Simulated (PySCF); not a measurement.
## Si5H12: excited-state calculation

System: Si5H12, SMILES [SiH3][Si]([SiH3])([SiH3])[SiH3].
Method: TDDFT (PBE0)/def2-SVPD, RKS (PySCF 2.14.0).

The geometry: force field.

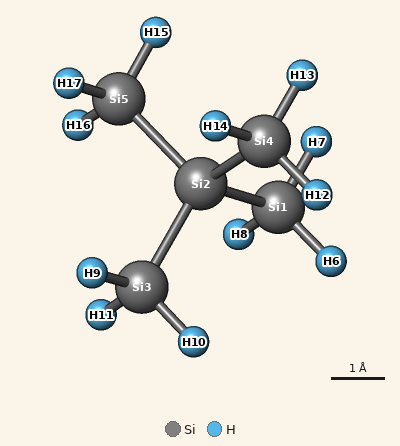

The structure as given in the input (ball-and-stick view, seen at a tilt; atoms are numbered from 1 in the order of the input). Bond lengths as drawn: H–Si 1.50 Å and Si–Si 2.34 Å.

## Input file (calc.py)
```python
from pyscf import gto, dft, tdscf

mol = gto.Mole()
mol.atom = '''
Si      -0.408439      -0.873281      -2.134883
Si      -0.000098       0.000027       0.000097
Si      -0.011922       2.340482      -0.098256
Si      -1.669075      -0.728052       1.473845
Si       2.089040      -0.738986       0.759651
H       -1.740063      -0.409780      -2.633719
H       -0.403909      -2.368171      -2.088213
H        0.649857      -0.416725      -3.088014
H        0.247651       2.913273       1.258735
H       -1.340562       2.827886      -0.582037
H        1.049381       2.820847      -1.036221
H       -3.009977      -0.263034       1.002007
H       -1.674269      -2.221880       1.546943
H       -1.421560      -0.178484       2.842641
H        2.112218      -2.232884       0.827639
H        3.165948      -0.281248      -0.171819
H        2.364081      -0.189241       2.123113
'''
mol.basis = 'def2-svpd'
mol.max_memory = 12400
mol.verbose = 4
mol.build()

mf = dft.RKS(mol, xc='pbe0')
mf.conv_tol = 1e-09
mf.grids.level = 4
mf.kernel()

e_final = mf.e_tot
print('Final energy', e_final)

td = mf.TDDFT()
td.nstates = 20
td.kernel()
td.analyze()
roots = td.e * 27.211386
osc = td.oscillator_strength()
print('state   eV      nm      f')
for i, (w, f) in enumerate(zip(roots, osc), 1):
    print('%3d %9.4f %8.1f %9.5f' % (i, w, 1239.842 / w, f))
```

Machine: 8 threads of Intel Xeon (Granite Rapids), 32 GiB of memory available, shared host.

Command:
```bash
OMP_NUM_THREADS=8 python calc.py
```

## Log
```
PySCF version 2.14.0

[INPUT] num. atoms = 17
[INPUT] num. electrons = 82
[INPUT] charge = 0
[INPUT] spin (= nelec alpha-beta = 2S) = 0
[INPUT] symmetry False subgroup None
[INPUT] Mole.unit = angstrom
[INPUT] Symbol           X                Y                Z      unit          X                Y                Z       unit  Magmom
[INPUT]  1 Si    -0.408439000000  -0.873281000000  -2.134883000000 AA   -0.771837848591  -1.650261919786  -4.034344177990 Bohr   0.0
[INPUT]  2 Si    -0.000098000000   0.000027000000   0.000097000000 AA   -0.000185193160   0.000051022605   0.000183303434 Bohr   0.0
[INPUT]  3 Si    -0.011922000000   2.340482000000  -0.098256000000 AA   -0.022529314857   4.422869979474  -0.185676930095 Bohr   0.0
[INPUT]  4 Si    -1.669075000000  -0.728052000000   1.473845000000 AA   -3.154094631358  -1.375818884442   2.785163400060 Bohr   0.0
[INPUT]  5 Si     2.089040000000  -0.738986000000   0.759651000000 AA    3.947713463261  -1.396481149888   1.435532340252 Bohr   0.0
[INPUT]  6 H     -1.740063000000  -0.409780000000  -2.633719000000 AA   -3.288242509489  -0.774371971324  -4.977007599063 Bohr   0.0
[INPUT]  7 H     -0.403909000000  -2.368171000000  -2.088213000000 AA   -0.763277389247  -4.475194606137  -3.946150659756 Bohr   0.0
[INPUT]  8 H      0.649857000000  -0.416725000000  -3.088014000000 AA    1.228051750131  -0.787496119259  -5.835500728823 Bohr   0.0
[INPUT]  9 H      0.247651000000   2.913273000000   1.258735000000 AA    0.467992564475   5.505288096090   2.378664413404 Bohr   0.0
[INPUT] 10 H     -1.340562000000   2.827886000000  -0.582037000000 AA   -2.533295032999   5.343930051492  -1.099890524363 Bohr   0.0
[INPUT] 11 H      1.049381000000   2.820847000000  -1.036221000000 AA    1.983042690322   5.330628269301  -1.958173894523 Bohr   0.0
[INPUT] 12 H     -3.009977000000  -0.263034000000   1.002007000000 AA   -5.688032171240  -0.497062221449   1.893518804897 Bohr   0.0
[INPUT] 13 H     -1.674269000000  -2.221880000000   1.546943000000 AA   -3.163909868849  -4.198744681649   2.923298600313 Bohr   0.0
[INPUT] 14 H     -1.421560000000  -0.178484000000   2.842641000000 AA   -2.686359069637  -0.337285877617   5.371812960460 Bohr   0.0
[INPUT] 15 H      2.112218000000  -2.232884000000   0.827639000000 AA    3.991513535377  -4.219539227923   1.564011040009 Bohr   0.0
[INPUT] 16 H      3.165948000000  -0.281248000000  -0.171819000000 AA    5.982774644615  -0.531481693082  -0.324690852997 Bohr   0.0
[INPUT] 17 H      2.364081000000  -0.189241000000   2.123113000000 AA    4.467465626288  -0.357613661539   4.012102101504 Bohr   0.0

nuclear repulsion = 496.114612364825
number of shells = 98
number of NR pGTOs = 330
number of NR cGTOs = 216
basis = def2-svpd
ecp = {}

******** <class 'pyscf.dft.rks.RKS'> ********
method = RKS
initial guess = minao
damping factor = 0
level_shift factor = 0
DIIS = <class 'pyscf.scf.diis.CDIIS'>
diis_start_cycle = 1
diis_space = 8
diis_damp = 0
SCF conv_tol = 1e-09
SCF conv_tol_grad = None
SCF max_cycles = 50
direct_scf = True
direct_scf_tol = 1e-13
XC library pyscf.dft.libxc version 7.0.0
    S. Lehtola, C. Steigemann, M. J.T. Oliveira, and M. A.L. Marques.,  SoftwareX 7, 1–5 (2018)
XC functionals = pbe0
radial grids:
    Treutler-Ahlrichs [JCP 102, 346 (1995); DOI:10.1063/1.469408] (M4) radial grids

becke partition: Becke, JCP 88, 2547 (1988); DOI:10.1063/1.454033
pruning grids: <function nwchem_prune>
grids dens level: 4
symmetrized grids: False
atomic radii adjust function: <function treutler_atomic_radii_adjust>
small_rho_cutoff = 0
Set gradient conv threshold to 3.16228e-05
Initial guess from minao.
tot grids = 333088
init E= -1453.16381902669
  HOMO = -0.297360109171264  LUMO = -0.044019589683586  gap/eV = 6.89375
cycle= 1 E= -1453.59590941911  delta_E= -0.432  |g|= 0.14  |ddm|= 4.52
  HOMO = -0.298353975647104  LUMO = -0.0134869247588571  gap/eV = 7.75163
cycle= 2 E= -1453.60101554772  delta_E= -0.00511  |g|= 0.046  |ddm|= 0.559
  HOMO = -0.288631510344073  LUMO = -0.00651987768867905  gap/eV = 7.67665
cycle= 3 E= -1453.60150710688  delta_E= -0.000492  |g|= 0.0286  |ddm|= 0.213
  HOMO = -0.294796558066021  LUMO = -0.0104138026333981  gap/eV = 7.73845
cycle= 4 E= -1453.60185362118  delta_E= -0.000347  |g|= 0.00517  |ddm|= 0.0841
  HOMO = -0.294527817562182  LUMO = -0.0102329850707452  gap/eV = 7.73606
cycle= 5 E= -1453.60186313959  delta_E= -9.52e-06  |g|= 0.000797  |ddm|= 0.0188
  HOMO = -0.294393223730204  LUMO = -0.010101734020877  gap/eV = 7.73597
cycle= 6 E= -1453.60186339976  delta_E= -2.6e-07  |g|= 2.66e-05  |ddm|= 0.0025
  HOMO = -0.294395287418547  LUMO = -0.0101027722332549  gap/eV = 7.73599
cycle= 7 E= -1453.6018634002  delta_E= -4.4e-10  |g|= 3.83e-06  |ddm|= 0.000174
  HOMO = -0.29439571173687  LUMO = -0.0101030139089914  gap/eV = 7.73600
Extra cycle  E= -1453.6018634002  delta_E= -4.55e-13  |g|= 3.36e-06  |ddm|= 1.99e-05
converged SCF energy = -1453.6018634002
Final energy -1453.6018634002012

******** <class 'pyscf.tdscf.rks.TDDFT'> for <class 'pyscf.dft.rks.RKS'> ********
nstates = 20 singlet
deg_eia_thresh = 1.000e-03
wfnsym = None
conv_tol = 1e-05
eigh lindep = 1e-12
eigh level_shift = 0
eigh max_cycle = 100

Excitation energies (eV)
[6.51079115 6.510809   6.5108727  6.51094977 6.51101536 6.51102688
 6.53922589 6.53928113 6.53936046 6.60080237 6.60084524 6.63470749
 6.86541342 6.86542349 6.86547618 7.18799087 7.18800446 7.18804874
 7.36526974 7.36528161]

** Singlet excitation energies and oscillator strengths **
      39 -> 42        0.20005
      39 -> 44        0.10231
      40 -> 42        0.30967
      40 -> 43       -0.24488
      40 -> 45       -0.28198
      40 -> 46       -0.23214
      41 -> 42        0.15690
      41 -> 43        0.13291
      41 -> 44       -0.19676
      41 -> 45        0.12678
      41 -> 46        0.19535
      39 -> 42        0.12888
      39 -> 43       -0.19134
      39 -> 44        0.16072
      39 -> 45       -0.36805
      40 -> 46        0.20692
      41 -> 42        0.14152
      41 -> 43        0.28617
      41 -> 44        0.23107
      41 -> 45       -0.15538
      41 -> 46        0.15163
      39 -> 42       -0.17780
      39 -> 43       -0.16674
      39 -> 44        0.16244
      39 -> 45        0.33509
      39 -> 46       -0.17735
      40 -> 42        0.12294
      40 -> 43       -0.12717
      40 -> 44        0.17233
      40 -> 46        0.18474
      41 -> 42       -0.12461
      41 -> 43        0.12553
      41 -> 46        0.34833
      39 -> 42       -0.28087
      39 -> 43       -0.13866
      39 -> 45       -0.15511
      39 -> 46        0.10057
      40 -> 42        0.23568
      40 -> 43        0.21277
      40 -> 44        0.26922
      41 -> 42        0.14967
      41 -> 43        0.10074
      41 -> 44       -0.33230
      41 -> 46       -0.15069
      39 -> 42       -0.11331
      39 -> 43       -0.18381
      39 -> 44        0.26167
      40 -> 42       -0.21585
      40 -> 43        0.16919
      40 -> 45       -0.27833
      40 -> 46       -0.22986
      41 -> 43       -0.34847
      41 -> 46        0.17111
      39 -> 42       -0.33742
      39 -> 43        0.19222
      39 -> 44       -0.12008
      39 -> 45       -0.21403
      40 -> 43       -0.15690
      40 -> 44       -0.26626
      40 -> 46        0.14191
      41 -> 43       -0.14026
      41 -> 44       -0.21833
      41 -> 45       -0.13676
      41 -> 46        0.25848
      39 -> 45        0.15150
      40 -> 45       -0.17587
      40 -> 46       -0.15427
      41 -> 45       -0.62120
      41 -> 46       -0.14651
      40 -> 45       -0.48663
      40 -> 46        0.42653
      41 -> 45        0.10563
      41 -> 46       -0.22013
      39 -> 45        0.17244
      39 -> 46        0.65168
      40 -> 46        0.10803
      41 -> 46        0.12971
      39 -> 42       -0.13030
      40 -> 42        0.44809
      40 -> 43        0.13599
      40 -> 44       -0.14112
      41 -> 42        0.15822
      41 -> 43       -0.25345
      41 -> 44        0.37591
      39 -> 43       -0.48773
      39 -> 44       -0.24891
      40 -> 42        0.10005
      40 -> 44       -0.27376
      41 -> 42       -0.26001
      41 -> 44       -0.16220
      39 -> 43        0.25675
      39 -> 44        0.31354
      40 -> 42        0.14106
      40 -> 43        0.29054
      40 -> 44       -0.24505
      41 -> 42       -0.37891
      41 -> 43        0.11726
      39 -> 47        0.20627
      40 -> 47       -0.60290
      41 -> 46       -0.12596
      41 -> 47       -0.22771
      40 -> 46       -0.10746
      40 -> 47        0.23287
      41 -> 47       -0.63509
      39 -> 45       -0.14310
      39 -> 47       -0.64417
      40 -> 47       -0.20052
      39 -> 42       -0.35175
      39 -> 45       -0.10146
      40 -> 43       -0.22058
      40 -> 45       -0.10825
      40 -> 46       -0.17896
      41 -> 42       -0.20772
      41 -> 43        0.23732
      41 -> 44        0.22454
      41 -> 46       -0.15161
      41 -> 47        0.15102
      41 -> 48        0.13526
      39 -> 42        0.15531
      39 -> 44        0.12744
      39 -> 45       -0.23159
      39 -> 47        0.10883
      40 -> 42        0.15297
      40 -> 43       -0.28970
      40 -> 44        0.21153
      40 -> 46        0.12223
      40 -> 47        0.11243
      40 -> 48        0.10068
      41 -> 42       -0.26520
      41 -> 43       -0.24974
      39 -> 43        0.15154
      39 -> 44       -0.36845
      39 -> 45       -0.11053
      39 -> 47        0.11067
      40 -> 43        0.21087
      40 -> 44        0.27829
      40 -> 45       -0.14879
      40 -> 47       -0.10380
      41 -> 42       -0.18533
      41 -> 46        0.21477
      40 -> 48        0.38905
      41 -> 48        0.55817
      39 -> 48        0.10362
      40 -> 48       -0.54862
      41 -> 48        0.39897

** Transition electric dipole moments (AU) **
state          X           Y           Z        Dip. S.      Osc.
  1         0.0097      0.0760     -0.1084      0.0176      0.0028
  2         0.1393      0.0093      0.0272      0.0202      0.0032
  3         0.0105     -0.1371     -0.0818      0.0256      0.0041
  4         0.0122      0.0306      0.0605      0.0047      0.0008
  5         0.0187      0.0630     -0.0841      0.0114      0.0018
  6         0.0995     -0.0216     -0.0103      0.0105      0.0017
  7        -0.0002     -0.0001      0.0001      0.0000      0.0000
  8         0.0002     -0.0002      0.0001      0.0000      0.0000
  9         0.0001      0.0003     -0.0001      0.0000      0.0000
 10         0.0001     -0.0000      0.0001      0.0000      0.0000
 11        -0.0000      0.0001      0.0001      0.0000      0.0000
 12        -0.0001     -0.0000      0.0001      0.0000      0.0000
 13        -0.1096      0.0082      0.2792      0.0900      0.0151
 14        -0.1306      0.2640     -0.0588      0.0902      0.0152
 15         0.2470      0.1429      0.0931      0.0901      0.0152
 16         0.4872     -1.3737      0.1025      2.1351      0.3760
 17        -0.9265     -0.4072     -1.0541      2.1356      0.3761
 18        -1.0199     -0.2867      1.0070      2.1364      0.3762
 19        -0.5962      0.7443      0.8947      1.7098      0.3085
 20        -0.2516      0.8993     -0.9154      1.7100      0.3086

** Transition velocity dipole moments (imaginary part, AU) **
state          X           Y           Z        Dip. S.      Osc.
  1         0.0024      0.0189     -0.0269      0.0011      0.0030
  2         0.0346      0.0023      0.0068      0.0013      0.0035
  3         0.0026     -0.0341     -0.0203      0.0016      0.0044
  4         0.0030      0.0076      0.0150      0.0003      0.0008
  5         0.0047      0.0156     -0.0209      0.0007      0.0020
  6         0.0247     -0.0054     -0.0026      0.0006      0.0018
  7        -0.0001     -0.0000      0.0000      0.0000      0.0000
  8         0.0001     -0.0000      0.0000      0.0000      0.0000
  9         0.0000      0.0001     -0.0000      0.0000      0.0000
 10         0.0000     -0.0000      0.0000      0.0000      0.0000
 11        -0.0000      0.0000      0.0000      0.0000      0.0000
 12        -0.0000     -0.0000      0.0000      0.0000      0.0000
 13        -0.0277      0.0021      0.0707      0.0058      0.0153
 14        -0.0331      0.0668     -0.0149      0.0058      0.0153
 15         0.0625      0.0362      0.0236      0.0058      0.0153
 16         0.1322     -0.3728      0.0278      0.1572      0.3968
 17        -0.2514     -0.1105     -0.2861      0.1573      0.3969
 18        -0.2768     -0.0778      0.2733      0.1573      0.3970
 19        -0.1658      0.2070      0.2488      0.1322      0.3257
 20        -0.0700      0.2501     -0.2546      0.1322      0.3257

** Transition magnetic dipole moments (imaginary part, AU) **
state          X           Y           Z
  1        -0.2629     -0.0431      0.0685
  2         0.0524     -0.0911      0.2208
  3        -0.0095     -0.1644     -0.0098
  4        -0.0980     -0.3197     -0.2096
  5         0.3074     -0.0684     -0.1255
  6        -0.0922      0.2019     -0.2673
  7         0.2737     -0.1836     -0.2557
  8         0.0931     -0.2758      0.2986
  9        -0.3009     -0.2530     -0.1394
 10        -0.0004      0.0005      0.0001
 11        -0.0003     -0.0006     -0.0005
 12         0.0003      0.0000     -0.0001
 13        -0.0000     -0.0000      0.0000
 14         0.0000     -0.0000     -0.0000
 15        -0.0000      0.0000     -0.0001
 16        -0.0000      0.0001     -0.0000
 17         0.0000     -0.0001      0.0001
 18        -0.0001     -0.0000      0.0001
 19        -0.0000      0.0000      0.0000
 20        -0.0000     -0.0000      0.0000
state   eV      nm      f
  1    6.5108    190.4   0.00281
  2    6.5108    190.4   0.00323
  3    6.5109    190.4   0.00408
  4    6.5109    190.4   0.00076
  5    6.5110    190.4   0.00182
  6    6.5110    190.4   0.00167
  7    6.5392    189.6   0.00000
  8    6.5393    189.6   0.00000
  9    6.5394    189.6   0.00000
 10    6.6008    187.8   0.00000
 11    6.6008    187.8   0.00000
 12    6.6347    186.9   0.00000
 13    6.8654    180.6   0.01514
 14    6.8654    180.6   0.01517
 15    6.8655    180.6   0.01515
 16    7.1880    172.5   0.37599
 17    7.1880    172.5   0.37608
 18    7.1880    172.5   0.37622
 19    7.3653    168.3   0.30852
 20    7.3653    168.3   0.30856
```

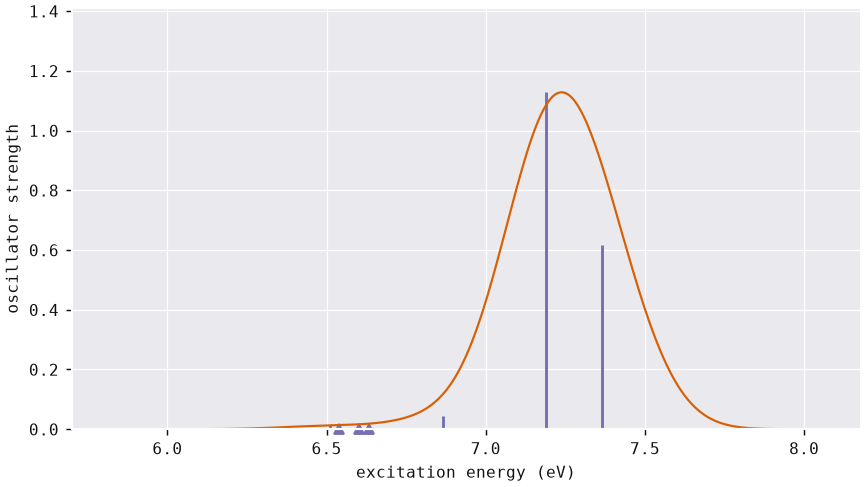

Computed excitations as sticks (degenerate states added up, dark ones marked on the axis), with a Gaussian envelope of 0.35 eV full width at half maximum, scaled to the tallest. Of the 20 states the lowest lies at 6.51 eV (f = 0.003); the strongest line is at 7.19 eV, or 172 nm (f = 1.128, summed over 3 states that lie within 0.004 eV).

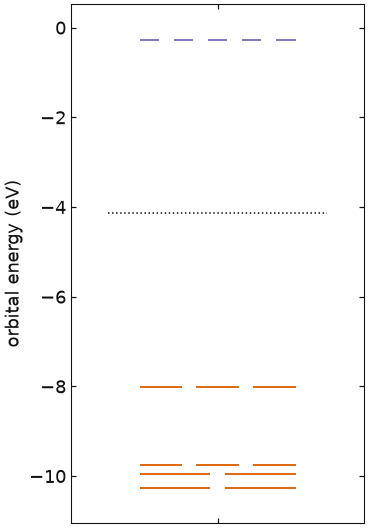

Orbital energies near the frontier; the dotted line parts filled from empty levels, and levels within 0.02 eV of each other stand side by side. Highest filled −8.01 eV, lowest empty −0.27 eV, 7.74 eV apart.

## Results in brief

```tsv
quantity	value
outcome	converged
total energy	−1453.601863 hartree
basis functions	216
HOMO	−8.01 eV
LUMO	−0.27 eV
dipole moment	0.00 D
lowest excitation	6.51 eV
wall time	2.6 min (CPU time 21 min)
peak memory	3.5 GiB
```
